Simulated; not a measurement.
# LiMg− (triplet): one geometry, many settings at distance Li1–Mg2 = 5.504 Å

What do other methods and options give for LiMg− (triplet) at this geometry, and how long do they take?

Program: an electronic-structure code, Gaussian basis. Level of theory: the settings change from run to run. These are calculated values, not measurements.

38 further runs of the same task are left out: 21 for a known fault of the program, 10 that didn't finish, 7 set aside as unsound or not needed.

### 1 The geometry

The geometry derives from a PBE0/def2-TZVPD stationary point (not a proven minimum). One bond is set to the value named and the two fragments are kept rigid.

2 atoms, charge -1, spin multiplicity 3.

Atoms are counted from 1 here; the program's logs count them from 0.

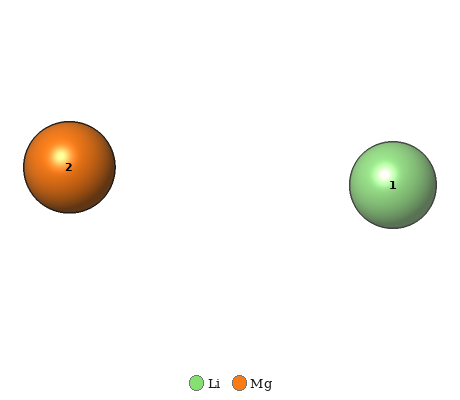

The structure; lithium green, magnesium orange; atoms are numbered from 1 in the order of the file.

### 2 CISD/def2-SVPD

in.yaml

```yaml
crystal:
  periodic: [false, false, false]
  atoms:
    - {symbol: Li, position_ang: [0.000000, 0.000000, 0.000000]}
    - {symbol: Mg, position_ang: [0.000000, 0.000000, 5.504000]}
basis:
  gaussian: {orbitals: def2-SVPD}
total_charge: -1
magnetization: {spin_polarized: false, initial_magnetization: 2}
correlation: {active_space: {ras: {orbitals: [6, 2, 24], electrons: 14, max_holes: 2, max_particles: 2}, fixed_orbitals: true}}
```

Command:

```console
dft run in.yaml --threads 1 --pin off --events-out ev --progress --plain --max-ram 2393MiB
```

Output:

```text
Functional definition: HF
  name "HF"
  cite "Fock, Z. Phys. 61, 126 (1930) doi:10.1007/BF01340294"
  parent pbe
  exchange = exact_x
  correlation = 0
322 factors; integrals over basis functions are off by at most 2.7e-4 eV
mean field evaluation 1: about -5631.0293 eV, gradient 2.9e0 eV
mean field evaluation 2: about -5631.0316 eV, gradient 2.9e0 eV
mean field evaluation 4: about -5631.2790 eV, gradient 2.9e-1 eV
mean field evaluation 8: about -5631.2880 eV, gradient 3.6e-3 eV
mean field evaluation 16: about -5631.2965 eV, gradient 1.3e-1 eV
mean field evaluation 32: about -5631.2722 eV, gradient 2.1e-1 eV
mean field evaluation 64: about -5631.0602 eV, gradient 2.8e0 eV
mean field evaluation 96: about -5631.2852 eV, gradient 1.6e-1 eV
mean field evaluation 128: about -5631.3993 eV, gradient 2.4e-1 eV
mean field evaluation 160: about -5631.2880 eV, gradient 2.8e-5 eV
mean field -5631.40576163 eV, -206.9503446358 hartree, gradient 1.1e-6 eV, S^2 2.000000; 15 other end points of the search recorded, 0 dependent functions left out
reference -5631.40576163 eV, -206.9503446358 hartree; 9, 7 occupied and 24, 26 virtual orbitals, 322 factors
state -5632.68637303 eV, -206.9974062368 hartree
Total energy: -5632.68637303 eV, -206.9974062368 hartree
```

Wall time 2.5 s (1 thread of Arm Neoverse V2, shared host).

From the report: 49,558 determinants.

### 3 HF/def2-SVP

in.yaml

```yaml
crystal:
  periodic: [false, false, false]
  atoms:
    - {symbol: Li, position_ang: [0.000000, 0.000000, 0.000000]}
    - {symbol: Mg, position_ang: [0.000000, 0.000000, 5.504000]}
basis:
  gaussian: {orbitals: def2-SVP}
total_charge: -1
magnetization: {spin_polarized: false, initial_magnetization: 2}
hamiltonian: {xc: hf}
output: {orbitals: {seedname: orbitals}}
```

Same command.

Output, cut to the lines that bear on the results:

```text
Functional definition: HF
  name "HF"
  cite "Fock, Z. Phys. 61, 126 (1930) doi:10.1007/BF01340294"
  parent pbe
[...]
273 factors; integrals over basis functions are off by at most 3.2e-4 eV
[...]
mean field -5630.87194296 eV, -206.9307271616 hartree, gradient 8.6e-6 eV, S^2 2.000000; 6 other end points of the search recorded, 0 dependent functions left out
reference -5630.87194296 eV, -206.9307271616 hartree; 9, 7 occupied and 18, 20 virtual orbitals, 273 factors
Total energy: -5630.87194296 eV, -206.9307271616 hartree
```

Wall time 0.3 s (1 thread of Arm Neoverse V2, shared host).

### 4 BCCD/cc-pVDZ

in.yaml

```yaml
crystal:
  periodic: [false, false, false]
  atoms:
    - {symbol: Li, position_ang: [0.000000, 0.000000, 0.000000]}
    - {symbol: Mg, position_ang: [0.000000, 0.000000, 5.504000]}
basis:
  gaussian: {orbitals: cc-pVDZ}
total_charge: -1
magnetization: {spin_polarized: false, initial_magnetization: 2}
hamiltonian: {xc: {name: PBE}}
correlation: {method: bccd, electrons: valence}
```

The command is unchanged.

Output, cut to the lines that bear on the results:

```text
Functional definition: PBE
  name "PBE"
  cite "Perdew, Burke & Ernzerhof, Phys. Rev. Lett. 77, 3865 (1996) doi:10.1103/PhysRevLett.77.3865"
  parent pbe
[...]
294 factors; integrals over basis functions are off by at most 2.5e-4 eV
[...]
mean field -5643.86773895 eV, -207.4083138555 hartree, gradient 1.3e-6 eV, S^2 2.000000; 12 other end points of the search recorded, 0 dependent functions left out
[...]
1 core orbitals not correlated: weight in the atoms' cores, before any rotation towards them, 1.000 or more for the frozen orbitals, at most 0.000 for the correlated occupied ones
reference -5633.35629013 eV, -207.0220252362 hartree; 8, 6 occupied and 23, 25 virtual orbitals, 294 factors
second order -0.83071882 eV of doubles, -0.12997368 eV of singles
cycle   1  -1.16046025 eV  change   -2.0e-1 eV  update   7.0e-2
[...]
cycle  12  -1.29893051 eV  change    1.3e-6 eV  update   1.2e-5
Total energy: -5634.65522064 eV, -207.0697600519 hartree
```

Run time: 9 s. Hardware: 1 thread of Arm Neoverse V2, shared host.

From the report: correlation -1.2989 eV; largest double amplitude 0.08.

### 5 MRCISD+Q(2,3)/STO-3G

in.yaml

```yaml
crystal:
  periodic: [false, false, false]
  atoms:
    - {symbol: Li, position_ang: [0.000000, 0.000000, 0.000000]}
    - {symbol: Mg, position_ang: [0.000000, 0.000000, 5.504000]}
basis:
  gaussian: {orbitals: STO-3G}
total_charge: -1
magnetization: {spin_polarized: false, initial_magnetization: 2}
correlation: {method: fic_mrcisd_q, electrons: valence, active_space: {window: {electrons: 2, orbitals: 3}, states: [{multiplicity: 3, weights: [1, 1]}], root: 0}}
```

Launched as before.

Output, cut to the lines that bear on the results:

```text
Functional definition: HF
  name "HF"
  cite "Fock, Z. Phys. 61, 126 (1930) doi:10.1007/BF01340294"
  parent pbe
[...]
198 factors; integrals over basis functions are off by at most 1.1e-7 eV
[...]
mean field -5556.39515987 eV, -204.1937558654 hartree, gradient 2.0e-6 eV, S^2 2.000000; 9 other end points of the search recorded, 0 dependent functions left out
reference -5556.39515987 eV, -204.1937558654 hartree; 9, 7 occupied and 5, 7 virtual orbitals, 198 factors
state -5556.39515986 eV, -204.1937558650 hartree
state -5556.39515986 eV, -204.1937558650 hartree
contracted CI cycle   1: correlation 0.00000000 eV, 0.0000000000 hartree, residual 9.12e0 eV
contracted CI cycle   2: correlation -1.31047410 eV, -0.0481590350 hartree, residual 2.94e0 eV
contracted CI cycle   3: correlation -1.42360056 eV, -0.0523163558 hartree, residual 4.50e-1 eV
contracted CI cycle   4: correlation -1.42693447 eV, -0.0524388745 hartree, residual 2.65e-2 eV
contracted CI cycle   5: correlation -1.42694377 eV, -0.0524392162 hartree, residual 5.67e-3 eV
contracted CI cycle   6: correlation -1.42694456 eV, -0.0524392453 hartree, residual 1.73e-3 eV
contracted CI cycle   1: correlation 0.00000000 eV, 0.0000000000 hartree, residual 9.12e0 eV
contracted CI cycle   2: correlation -1.31047410 eV, -0.0481590350 hartree, residual 2.94e0 eV
contracted CI cycle   3: correlation -1.42360056 eV, -0.0523163558 hartree, residual 4.50e-1 eV
contracted CI cycle   4: correlation -1.42693447 eV, -0.0524388745 hartree, residual 2.65e-2 eV
contracted CI cycle   5: correlation -1.42694377 eV, -0.0524392162 hartree, residual 5.67e-3 eV
contracted CI cycle   6: correlation -1.42694456 eV, -0.0524392453 hartree, residual 1.73e-3 eV
state -5556.39515986 eV, -204.1937558650 hartree; corrected -5557.89610314 eV, -204.2489145131 hartree
state -5556.39515986 eV, -204.1937558650 hartree; corrected -5557.89610314 eV, -204.2489145131 hartree
Total energy: -5557.89610314 eV, -204.2489145131 hartree
```

It took 0.45 s on 1 thread of Arm Neoverse V2, shared host.

From the report: 2 determinants; active occupations (of the averaged states) 1.00, 0.50, 0.50.

### 6 CCSD(T) on ROHF/pcseg-2

in.yaml

```yaml
crystal:
  periodic: [false, false, false]
  atoms:
    - {symbol: Li, position_ang: [0.000000, 0.000000, 0.000000]}
    - {symbol: Mg, position_ang: [0.000000, 0.000000, 5.504000]}
basis:
  gaussian: {orbitals: pcseg-2}
total_charge: -1
magnetization: {spin_polarized: false, initial_magnetization: 2}
correlation: {method: ccsd_t, electrons: valence}
```

Launched as before.

Output, cut to the lines that bear on the results:

```text
Functional definition: HF
  name "HF"
  cite "Fock, Z. Phys. 61, 126 (1930) doi:10.1007/BF01340294"
  parent pbe
[...]
326 factors; integrals over basis functions are off by at most 2.9e-4 eV
[...]
mean field -5633.27669156 eV, -207.0191000427 hartree, gradient 1.1e-6 eV, S^2 2.000000; 24 other end points of the search recorded, 0 dependent functions left out
[...]
determinant -5633.27669156 eV, -207.0191000427 hartree, with singles and doubles -5635.00688608 eV, -207.0826835187 hartree
determinant -5633.11385090 eV, -207.0131157588 hartree, with singles and doubles -5634.85164836 eV, -207.0769786378 hartree
determinant -5631.75246117 eV, -206.9630856090 hartree, with singles and doubles -5633.59530243 eV, -207.0308087763 hartree
determinant -5631.44139446 eV, -206.9516541182 hartree, with singles and doubles -5633.31183581 eV, -207.0203915702 hartree
[...]
determinant -5630.40289380 eV, -206.9134899230 hartree, with singles and doubles -5632.28816516 eV, -206.9827723674 hartree
determinant -5629.98596221 eV, -206.8981679695 hartree, with no singles and doubles
determinant -5633.27669156 eV, -207.0191000427 hartree, with singles and doubles -5635.00655725 eV, -207.0826714341 hartree
determinant -5633.11385090 eV, -207.0131157588 hartree, with singles and doubles -5634.85079813 eV, -207.0769473921 hartree
1 core orbitals not correlated: weight in the atoms' cores, before any rotation towards them, 1.000 or more for the frozen orbitals, at most 0.000 for the correlated occupied ones
reference -5633.27669156 eV, -207.0191000427 hartree; 8, 6 occupied and 25, 27 virtual orbitals, 326 factors
second order -1.33376526 eV of doubles, -0.00328872 eV of singles
cycle   1  -1.72986366 eV  change    2.0e-6 eV  update   2.8e-6
perturbative correction -0.02229446 eV, -0.0008193064 hartree
Total energy: -5635.02884968 eV, -207.0834906661 hartree
```

Run time: 4 s. Hardware: 1 thread of Arm Neoverse V2, shared host.

From the report: correlation -1.7522 eV; T1 0.011; largest double amplitude 0.12.

### 7 CASSCF(4,9)/def2-SVPD

in.yaml

```yaml
crystal:
  periodic: [false, false, false]
  atoms:
    - {symbol: Li, position_ang: [0.000000, 0.000000, 0.000000]}
    - {symbol: Mg, position_ang: [0.000000, 0.000000, 5.504000]}
basis:
  gaussian: {orbitals: def2-SVPD}
total_charge: -1
magnetization: {spin_polarized: false, initial_magnetization: 2}
correlation: {active_space: {window: {electrons: 4, orbitals: 9}}}
accuracy: high
```

Launched as before.

Output, cut to the lines that bear on the results:

```text
Functional definition: HF
  name "HF"
  cite "Fock, Z. Phys. 61, 126 (1930) doi:10.1007/BF01340294"
  parent pbe
[...]
605 factors; integrals over basis functions are off by at most 3.3e-9 eV
[...]
mean field -5631.40577153 eV, -206.9503449997 hartree, gradient 4.5e-8 eV, S^2 2.000000; 15 other end points of the search recorded, 0 dependent functions left out
reference -5631.40577153 eV, -206.9503449997 hartree; 9, 7 occupied and 24, 26 virtual orbitals, 605 factors
state -5632.35775999 eV, -206.9853299303 hartree
Total energy: -5632.35775999 eV, -206.9853299303 hartree
```

Run time: 6 s. Hardware: 1 thread of Arm Neoverse V2, shared host.

From the report: 1,296 determinants; active occupations 1.85, 1.00, 0.99, 0.05, 0.05, 0.03, 0.01, 0.01, 0.01.

### 8 FCI/def2-SVPD

Changes to in.yaml since step 7:

```diff
@@ -9,3 +9,4 @@
 magnetization: {spin_polarized: false, initial_magnetization: 2}
-correlation: {active_space: {window: {electrons: 4, orbitals: 9}}}
-accuracy: high
+correlation: {method: fci, electrons: outside_noble_gas}
+scf: {lower_state_search: off}
+output: {forces: true}
```

The command is unchanged.

Output, cut to the lines that bear on the results:

```text
Functional definition: HF
  name "HF"
  cite "Fock, Z. Phys. 61, 126 (1930) doi:10.1007/BF01340294"
  parent pbe
[...]
557 factors; integrals over basis functions are off by at most 1.8e-7 eV
[...]
mean field -5631.40577152 eV, -206.9503449995 hartree, gradient 1.8e-6 eV, S^2 2.000000; 1 other end points of the search recorded, 0 dependent functions left out
6 core orbitals not correlated: weight in the atoms' cores, before any rotation towards them, 1.000 or more for the frozen orbitals, at most 0.000 for the correlated occupied ones
reference -5631.40577152 eV, -206.9503449995 hartree; 3, 1 occupied and 24, 26 virtual orbitals, 557 factors
state -5632.50698781 eV, -206.9908139515 hartree
[...]
Total energy: -5632.50698781 eV, -206.9908139515 hartree
Atom 0 at     0.000000     0.000000     0.000000 Å, force     0.000000    -0.000000     0.117995 eV/Å
Atom 1 at     0.000000     0.000000     5.504000 Å, force    -0.000000     0.000000    -0.117995 eV/Å
Dipole moment:     0.000000     0.000000     1.770546 e Å
Checks for a lower state left out: starts, cluster_reference, orbital_swaps, neighbouring_geometries, increment
```

Run time: 1.1 s. Hardware: 1 thread of Arm Neoverse V2, shared host.

From the report: 31,947 determinants, symmetry A1.

### 9 NEVPT2(2,3)/pcseg-2

in.yaml

```yaml
crystal:
  periodic: [false, false, false]
  atoms:
    - {symbol: Li, position_ang: [0.000000, 0.000000, 0.000000]}
    - {symbol: Mg, position_ang: [0.000000, 0.000000, 5.504000]}
basis:
  gaussian: {orbitals: pcseg-2}
total_charge: -1
magnetization: {spin_polarized: false, initial_magnetization: 2}
correlation: {method: sc_nevpt2, electrons: all, active_space: {window: {electrons: 2, orbitals: 3}}}
```

Launched as before.

Output, cut to the lines that bear on the results:

```text
Functional definition: HF
  name "HF"
  cite "Fock, Z. Phys. 61, 126 (1930) doi:10.1007/BF01340294"
  parent pbe
[...]
326 factors; integrals over basis functions are off by at most 2.9e-4 eV
[...]
mean field -5633.27669156 eV, -207.0191000427 hartree, gradient 1.1e-6 eV, S^2 2.000000; 17 other end points of the search recorded, 0 dependent functions left out
reference -5633.27669156 eV, -207.0191000427 hartree; 9, 7 occupied and 25, 27 virtual orbitals, 326 factors
state -5633.27669156 eV, -207.0191000427 hartree
state -5633.27669156 eV, -207.0191000427 hartree; corrected -5634.60703288 eV, -207.0679891846 hartree
WARN: 1 active orbitals are nearly empty or full. The corrections depend on them more than the energy does, and are more stable in an active space without them
Total energy: -5634.60703288 eV, -207.0679891846 hartree
```

Wall time 0.81 s (1 thread of Arm Neoverse V2, shared host).

From the report: 5 determinants; active occupations 1.00, 1.00, 0.00. The report marks this result as in doubt.

### 10 HF/STO-3G

in.yaml

```yaml
crystal:
  periodic: [false, false, false]
  atoms:
    - {symbol: Li, position_ang: [0.000000, 0.000000, 0.000000]}
    - {symbol: Mg, position_ang: [0.000000, 0.000000, 5.504000]}
basis:
  gaussian: {orbitals: STO-3G}
total_charge: -1
magnetization: {spin_polarized: true, initial_magnetization: 2}
hamiltonian: {xc: hf, pseudopotentials: {relativity: none}}
output: {orbitals: {seedname: orbitals}}
```

Launched as before.

Output:

```text
Functional definition: HF
  name "HF"
  cite "Fock, Z. Phys. 61, 126 (1930) doi:10.1007/BF01340294"
  parent pbe
  exchange = exact_x
  correlation = 0
141 factors; integrals over basis functions are off by at most 6.0e-5 eV
mean field evaluation 1: about -5549.2778 eV, gradient 1.0e1 eV
mean field evaluation 2: about -5549.4536 eV, gradient 1.0e1 eV
mean field evaluation 4: about -5556.3480 eV, gradient 2.5e0 eV
mean field evaluation 8: about -5556.3954 eV, gradient 5.1e-4 eV
mean field evaluation 16: about -5556.3980 eV, gradient 2.7e-1 eV
mean field evaluation 32: about -5556.3894 eV, gradient 2.5e-3 eV
mean field evaluation 64: about -5556.3894 eV, gradient 4.2e-4 eV
mean field -5556.39535633 eV, -204.1937630850 hartree, gradient 6.8e-6 eV, S^2 2.000055; 3 other end points of the search recorded, 0 dependent functions left out
reference -5556.39535633 eV, -204.1937630850 hartree; 9, 7 occupied and 5, 7 virtual orbitals, 141 factors
Total energy: -5556.39535633 eV, -204.1937630850 hartree
```

Wall time 0.12 s (1 thread of Arm Neoverse V2, shared host).

From the report: ⟨S²⟩ of the determinant 2.000 (pure triplet: 2.00).

### 11 The runs in one table

 † marks a result that the program doubts.

```csv
level,correlated,functions,energy (eV),time
CISD/def2-SVPD,valence,33,-5632.6864,2.5 s
HF/def2-SVP,,27,-5630.8719,0.3 s
BCCD/cc-pVDZ (on PBE orbitals),valence,32,-5634.6552,9 s
"MRCISD+Q(2,3)/STO-3G (lowest root of an average)",valence,14,-5557.8961,0.45 s
CCSD(T) on ROHF/pcseg-2,valence,34,-5635.0288,4 s
"CASSCF(4,9)/def2-SVPD",,33,-5632.3578,6 s
FCI/def2-SVPD,outside noble gas,33,-5632.5070,1.1 s
"NEVPT2(2,3)/pcseg-2 †",all,34,-5634.6070,0.81 s
HF/STO-3G,,14,-5556.3954,0.12 s
```

### 12 What came out

| quantity | value |
| --- | --- |
| runs | 9 |
| quickest | HF/STO-3G, 0.12 s |
| slowest | BCCD/cc-pVDZ (on PBE orbitals), 9 s |

What this shows: Total energies in different bases, with other cores or another treatment of relativity can't be set against each other. BCCD/cc-pVDZ (on PBE orbitals) took 75 times as long as HF/STO-3G; the jobs differ in more than the method.

The anion's highest level is positive in at least one run, so there the basis alone may hold the extra electron.
